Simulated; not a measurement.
# Infrared spectrum of CuCl from first principles

CuCl (space group P6₃mc, No. 186); a = 3.716 Å and c = 6.184 Å. Zone-centre modes computed with PBEsol by linear response (a plane-wave cutoff of 420 eV and 12 × 12 × 6 k-points), at the computed lattice constants. Each line is drawn with a width of 10 cm⁻¹, chosen for the plot; the lines are those of transverse modes, and the longitudinal ones of polar modes lie higher.

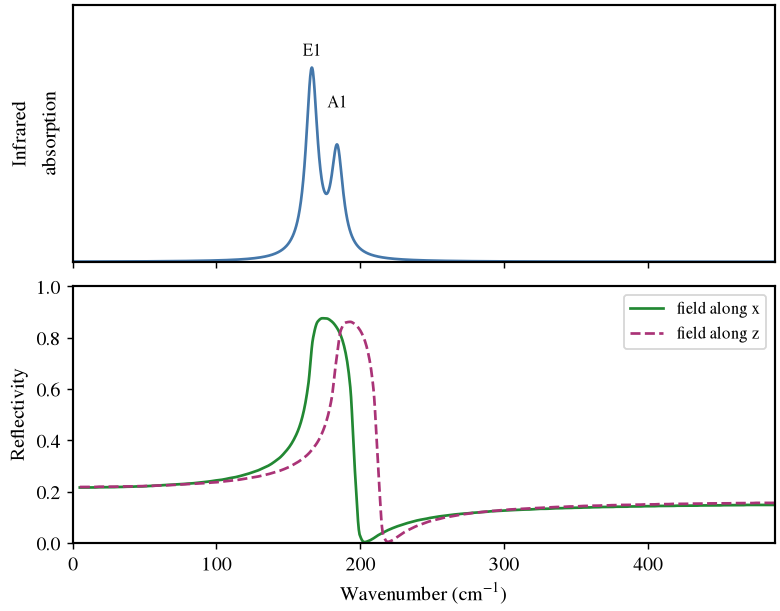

The primitive cell has four atoms, so there are 9 optical modes at the zone centre; they fall on six frequencies. In the infrared spectrum the E1 mode at 166.4 cm⁻¹ is the strongest. With the field along x more than 80 % of the light is reflected from about 165 to 185 cm⁻¹: the reststrahlen band. The reflectivity treats each mode as an oscillator whose damping is assumed to be 2 % of its frequency.

| frequency (cm⁻¹) | modes | infrared (strongest = 100) |
| --- | --- | --- |
| 36.5 | 2 | 0 |
| 120.5 | 1 | 0 |
| 166.4 | 2 | 100 |
| 184.1 | 1 | 55 |
| 195.9 | 2 | 0 |
| 274.0 | 1 | 0 |

CuCl normally takes another structure (F4̄3m).

Cost of the run (DFPT phonons, PBEsol, CuCl, 4 atoms, k-mesh 12×12×6, cutoff 420 eV): 2.7 min of wall time on 2 threads of Intel Xeon 6975P-C (Granite Rapids), shared host.
